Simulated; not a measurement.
# How the 5d states of Au change at the (111) surface

A free-standing slab of Au with (111) faces, 6 atomic layers thick. A PBEsol calculation by the program (a plane-wave cutoff of 420 eV and 18 × 18 × 1 k-points). Curves are smoothed (Gaussian, σ = 0.15 eV).

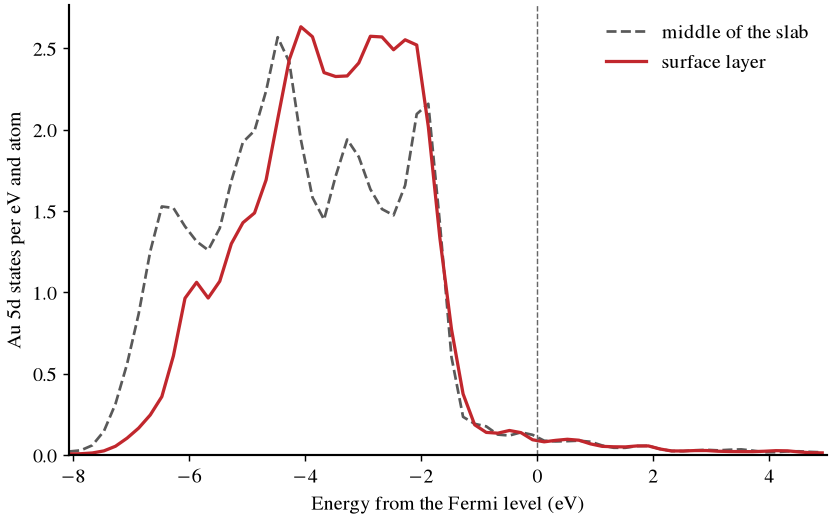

In the range drawn the filled Au 5d states of a surface atom lie at −3.59 eV on average, those of an atom in the middle of the slab at −4.10 eV. At the Fermi level the surface atom has 0.089 Au 5d states per eV, the inner one 0.11. The slab keeps the crystal's own surface cell. The real face rebuilds itself, which changes the states at the Fermi level.

Spin–orbit coupling is left out; it splits the Au 5d level in two, over 1 eV apart. So thin a slab has no true bulk in its middle.

Measured cost: 19 s on 4 threads of Arm Neoverse V1, shared host (SCF, states at listed k-points, fields at the nuclei and DOS, PBEsol, Au, 6 atoms, k-mesh 18×18×1, cutoff 420 eV).
